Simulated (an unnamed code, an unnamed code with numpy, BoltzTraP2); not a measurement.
# Carriers in LuVO4, part 3 of 3

Aim: where do the bands of LuVO4 have their extrema, how heavy are electrons and holes, and what Seebeck coefficient follows?

unnamed code; DFT PBEsol, scalar-relativistic, plane waves, PAW.

So far, gap on the ground-state mesh (eV): step 2 (a first look on a coarse mesh) 3.04; step 3 (relaxing the atoms, k-mesh 6×6×6, smearing width 0.02 eV) 2.89; step 5 (k-mesh 6×6×6, smearing width 0.01 eV, other band count) 2.89.

## Step 7: The same bands in BoltzTraP2

A public code on the same bands checks the own sums.

This step: DFT PBEsol, scalar-relativistic, plane waves, PAW; rigid bands, constant relaxation time (BoltzTraP2 26.3.1).

On the command line:

```bash
$ btp2 -vv -n 4 interpolate -m 5 -e -0.12 -E 0.12 boltztrap.boltztrap
$ btp2 -vv -n 4 integrate interpolation.bt2 200:900:200
```

Numbers of over 12 decimals in the logs are rounded to 6 here.

What it wrote:

```text
[... loader messages cut ...]
INFO    │ successfully loaded a VASP calculation
INFO    │ Fermi energy: 0.338126
INFO    │ Number of independent second-order linear response tensors: 2
INFO    │ Nvalence (before BANDANA) = 124.0
INFO    │ BANDANA output
INFO    │ 42 0.215240 0.218718 True
INFO    │ 43 0.215240 0.220641 True
INFO    │ 44 0.218970 0.222334 True
INFO    │ 45 0.220004 0.222334 True
INFO    │ 46 0.221274 0.223617 True
INFO    │ 47 0.221801 0.225694 True
INFO    │ 48 0.222351 0.225694 True
INFO    │ 49 0.222906 0.229055 True
INFO    │ 50 0.225708 0.232210 True
INFO    │ 51 0.226053 0.234397 True
INFO    │ 52 0.228533 0.240459 True
INFO    │ 53 0.231400 0.241138 True
INFO    │ 54 0.235655 0.252918 True
INFO    │ 55 0.238469 0.253640 True
INFO    │ 56 0.246366 0.271002 True
INFO    │ 57 0.249763 0.273778 True
INFO    │ 58 0.253181 0.273778 True
INFO    │ 59 0.253947 0.279590 True
INFO    │ 60 0.266825 0.279590 True
INFO    │ 61 0.267712 0.285036 True
INFO    │ 62 0.391217 0.421590 True
INFO    │ 63 0.412017 0.421923 True
INFO    │ 64 0.417825 0.429766 True
INFO    │ 65 0.422864 0.431483 True
INFO    │ 66 0.438736 0.460857 True
INFO    │ 67 0.452560 0.481030 True
INFO    │ 74 0.570029 0.5821
```

It took 27 s on 4 threads of Intel Xeon at 2.50GHz (Skylake/Cascade Lake), shared host; peak memory 0.98 GiB; 25 s of CPU time.

Resolved: 1.6 or more steps of the interpolation mesh to the thermal or Fermi wavevector, and some 400 points in the thermal shell; interpolated between the rows of .condtens and .halltens to the stated doping; y agrees with x. Transport, by row, the first 40 of 48 rows:

```csv
T (K),"doping (cm^-3, + holes)",mu - E_VBM (eV),S x (uV/K),S z (uV/K),sigma/tau x (1/(Ω m s)),sigma/tau z (1/(Ω m s)),kappa_e/tau x (W/(m K s)),kappa_e/tau z (W/(m K s)),"R_H xyz, B along z (cm³/C)",resolved by the mesh
200,-1.00e21,3.17,-25,-23.9,1.69e19,2.34e19,8.14e13,1.12e14,-0.00623,yes
200,-3.00e20,3.024,-51.5,-50.7,5.90e18,8.28e18,2.71e13,3.83e13,-0.0206,no
200,-1.00e20,2.953,-99.7,-99.9,2.05e18,2.93e18,8.98e12,1.26e13,-0.063,no
200,-3.00e19,2.91,-175.6,-177.8,6.33e17,8.94e17,2.54e12,3.52e12,-0.209,no
200,-1.00e19,2.884,-259.4,-265.5,2.15e17,2.98e17,8.33e11,1.11e12,-0.622,no
200,-1.00e18,2.841,-451.8,-461.9,2.19e16,2.96e16,8.28e10,1.06e11,-6.15,no
200,1.00e18,0.0954,676.3,718.3,6.36e15,3.09e15,2.20e10,1.31e10,5.93,yes
200,1.00e19,0.0555,478.2,520.2,6.36e16,3.10e16,2.21e11,1.33e11,0.593,yes
200,3.00e19,0.036,384.1,425.9,1.91e17,9.38e16,6.67e11,4.01e11,0.197,yes
200,1.00e20,0.0133,282.4,323.5,6.35e17,3.22e17,2.25e12,1.37e12,0.0589,yes
200,3.00e20,-0.0111,192.8,232.1,1.90e18,1.04e18,6.99e12,4.34e12,0.0194,yes
200,1.00e21,-0.0503,106.1,135.3,6.15e18,4.20e18,2.53e13,1.70e13,0.00569,yes
400,-1.00e21,3.166,-48.7,-46.7,1.67e19,2.29e19,1.53e14,2.10e14,-0.00625,yes
400,-3.00e20,3.016,-98.5,-97.3,5.74e18,8.05e18,4.87e13,6.79e13,-0.0208,yes
400,-1.00e20,2.937,-168.4,-167.4,2.00e18,2.83e18,1.58e13,2.21e13,-0.0626,yes
400,-3.00e19,2.88,-260.5,-260.7,6.12e17,8.64e17,4.65e12,6.42e12,-0.209,yes
400,-1.00e19,2.837,-351.3,-352.3,2.05e17,2.89e17,1.54e12,2.11e12,-0.626,yes
400,-1.00e18,2.756,-547.9,-549.3,2.06e16,2.90e16,1.53e11,2.09e11,-6.25,yes
400,1.00e18,0.2253,768.9,800.6,5.91e15,3.92e15,4.61e10,3.12e10,5.8,yes
400,1.00e19,0.1458,570.8,602.5,5.91e16,3.93e16,4.65e11,3.16e11,0.58,yes
400,3.00e19,0.1075,476.4,507.9,1.77e17,1.18e17,1.40e12,9.52e11,0.193,yes
400,1.00e20,0.0647,373.7,404.4,5.89e17,3.97e17,4.69e12,3.20e12,0.0579,yes
400,3.00e20,0.0233,282.2,310.5,1.75e18,1.21e18,1.43e13,9.87e12,0.0192,yes
400,1.00e21,-0.0302,189.8,210.5,5.65e18,4.24e18,4.91e13,3.55e13,0.00573,yes
600,-1.00e21,3.156,-70.8,-70.5,1.61e19,2.22e19,2.04e14,2.94e14,-0.00634,yes
600,-3.00e20,3.001,-136.5,-135,5.54e18,7.75e18,6.56e13,9.19e13,-0.0209,yes
600,-1.00e20,2.912,-215.6,-214.2,1.93e18,2.71e18,2.17e13,3.02e13,-0.0628,yes
600,-3.00e19,2.837,-312.9,-311.9,5.87e17,8.27e17,6.44e12,8.95e12,-0.209,yes
600,-1.00e19,2.776,-405.5,-404.8,1.97e17,2.77e17,2.14e12,2.97e12,-0.628,yes
600,-1.00e18,2.655,-603,-602.4,1.97e16,2.77e16,2.14e11,2.95e11,-6.28,yes
600,1.00e18,0.3721,835.3,856.7,5.48e15,4.13e15,6.54e10,4.88e10,5.74,yes
600,1.00e19,0.253,637.2,658.6,5.48e16,4.13e16,6.60e11,4.93e11,0.574,yes
600,3.00e19,0.1959,542.7,564,1.64e17,1.24e17,1.98e12,1.48e12,0.191,yes
600,1.00e20,0.1327,439.7,460.6,5.47e17,4.14e17,6.61e12,4.96e12,0.0573,yes
600,3.00e20,0.0734,347.2,366.8,1.63e18,1.25e18,1.98e13,1.50e13,0.0191,yes
600,1.00e21,0.0026,250.8,266.6,5.32e18,4.21e18,6.56e13,5.11e13,0.00569,yes
800,-1.00e21,3.139,-91.2,-94.8,1.51e19,2.10e19,2.31e14,3.57e14,-0.0066,yes
800,-3.00e20,2.98,-167.1,-167,5.26e18,7.34e18,7.67e13,1.12e14,-0.0213,yes
800,-1.00e20,2.877,-251.1,-250.6,1.83e18,2.56e18,2.58e13,3.73e13,-0.0637,yes
800,-3.00e19,2.784,-350.7,-350.2,5.57e17,7.82e17,7.75e12,1.11e13,-0.212,yes
```

Where its mesh resolves the carriers it lies within 1 µV/K of the own sums, in the mean over directions.

## Step 8: Transport again, with the gap or the interpolation changed, star functions 670, stars per point 5

A gap that is too small overstates the minority carriers when hot, so the conduction bands are shifted up rigidly.

This step: DFT PBEsol, scalar-relativistic, plane waves, PAW (unnamed code with numpy post-processing).

Numbers from this step:

- gap used: 3.95 eV

Mean of the diagonal. Seebeck coefficient against n-type doping:

```csv
n-type doping (cm^-3),300 K (μV/K),600 K (μV/K),900 K (μV/K)
1.0e17,-709,-801,-856
1.0e18,-511,-603,-658
3.0e18,-416,-508,-564
1.0e19,-315,-405,-460
3.0e19,-225,-312,-366
1.0e20,-137,-215,-266
3.0e20,-76,-136,-181
1.0e21,-36.4,-70.8,-103
```

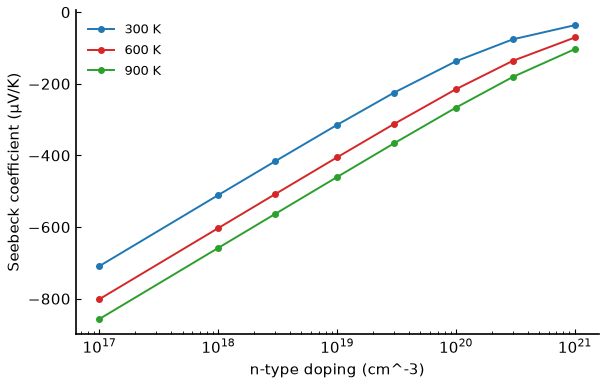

Seebeck coefficient, plotted against n-type doping.

Mean of the diagonal. Seebeck coefficient against p-type doping:

```csv
p-type doping (cm^-3),300 K (μV/K),600 K (μV/K),900 K (μV/K)
1.0e17,938,1041,1098
1.0e18,740,843,899
3.0e18,645,748,805
1.0e19,542,644,701
3.0e19,447,550,606
1.0e20,344,447,503
3.0e20,252,354,409
1.0e21,158,256,308
```

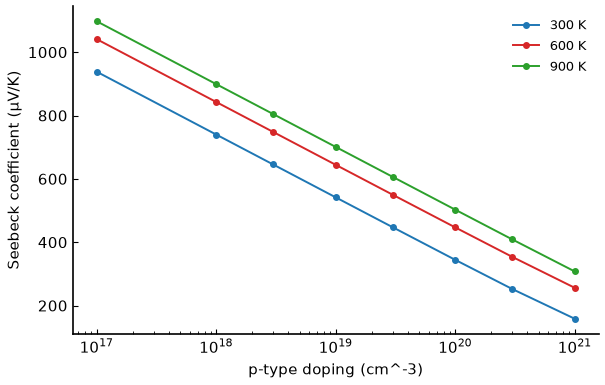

Seebeck coefficient against p-type doping.

Settings: bands on 10×10×10 points, 670 star functions (5 a point), sums on 63×63×60; conduction bands shifted by 1.06 eV, to a gap of 3.95 eV (a typed value near the measured gaps).

For p-type 1e18 cm⁻³ at 900 K the Seebeck coefficient goes from 899 to 899 µV/K.

## Step 9: Transport again, with the gap or the interpolation changed, star functions 154, stars per point 1

Another number of star functions tests whether the interpolation has settled.

This step gave:

```
hole density-of-states mass at 300 K     : 6.79 m_e, all valleys
electron density-of-states mass at 300 K : 1.16 m_e, all valleys; rough where light
gap used                                 : 2.889 eV
```

Mean of the diagonal. The Seebeck coefficient by n-type doping:

```csv
n-type doping (cm^-3),300 K (μV/K),600 K (μV/K),900 K (μV/K)
1.0e17,-709,-801,-856
1.0e18,-511,-603,-658
3.0e18,-416,-508,-564
1.0e19,-315,-405,-460
3.0e19,-225,-312,-367
1.0e20,-137,-215,-266
3.0e20,-76.1,-136,-181
1.0e21,-36.1,-70.7,-103
```

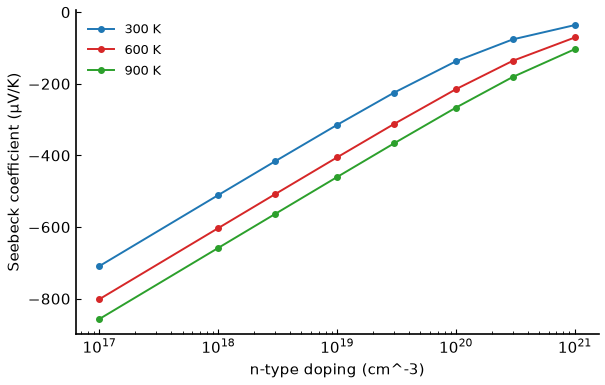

Seebeck coefficient, plotted against n-type doping.

Settings: bands on 10×10×10 points, 154 star functions (1 a point), sums on 40×40×40; no shift of the gap.

For p-type 1e18 cm⁻³ at 900 K the Seebeck coefficient goes from 899 to 900 µV/K.

## Step 10: Results

- gap: 2.889 eV, direct
- valence-band maximum: Γ
- conduction-band minimum: Γ
- electron masses (mₑ): 0.876, 1.27, 1.27
- hole masses along [100], from the top branch down (mₑ): 3.71
- hole masses along [001], from the top branch down (mₑ): 
- Seebeck coefficient at 300 K, n-type 1e19 cm⁻³ (x, y, z): -314, -314, -315 µV/K
- Seebeck coefficient at 300 K, p-type 1e19 cm⁻³ (x, y, z): 529, 529, 567 µV/K

In words: LuVO4 has a direct gap of 2.89 eV at this level, from Γ to Γ, with conductivity masses of 1.1 mₑ (from the curvature) for electrons and 5.3 mₑ (thermal average) for holes. At 1e20 cm⁻³ and 300 K the power factor over τ is larger for holes, by a factor of 1.4; equal relaxation times are assumed, which favours heavy bands. BoltzTraP2 and the finer own interpolation differ by 0 µV/K in the median over 12 shared points, 0 at most. Between 1e17 and 1e18 cm⁻³ the Seebeck coefficient of holes falls by 198 µV/K, the (k/e) ln 10 = 198 µV/K a decade of a non-degenerate gas. Holes this heavy tend to trap themselves as small polarons, for which band transport fails. Semilocal functionals usually give gaps that are too small, and light masses that are too light along with them. Spin–orbit coupling is left out, which can shift and split bands of the heavier elements. The run has no spin, although the cell holds d or f elements that can carry moments. The cell is held at the given size, where this functional leaves a pressure of -2.1 GPa; gaps, masses and elastic constants belong to that cell. Heavy hole masses rest on level differences of a few meV, which the changing plane-wave count disturbs at this cutoff; they can be off by a quarter.

[Launcher and loader lines and one remark on files are left out of these logs.]

[Logs are printed without paths, hosts, clocks, repeated set-up lines and the standing remarks that a program may print on its own settings, such as how far it seeks lower states.]

[Hosts, paths, dates, database ids (printed as entryN), source tags and the programs' standing remarks are cut or masked in the printed files.]
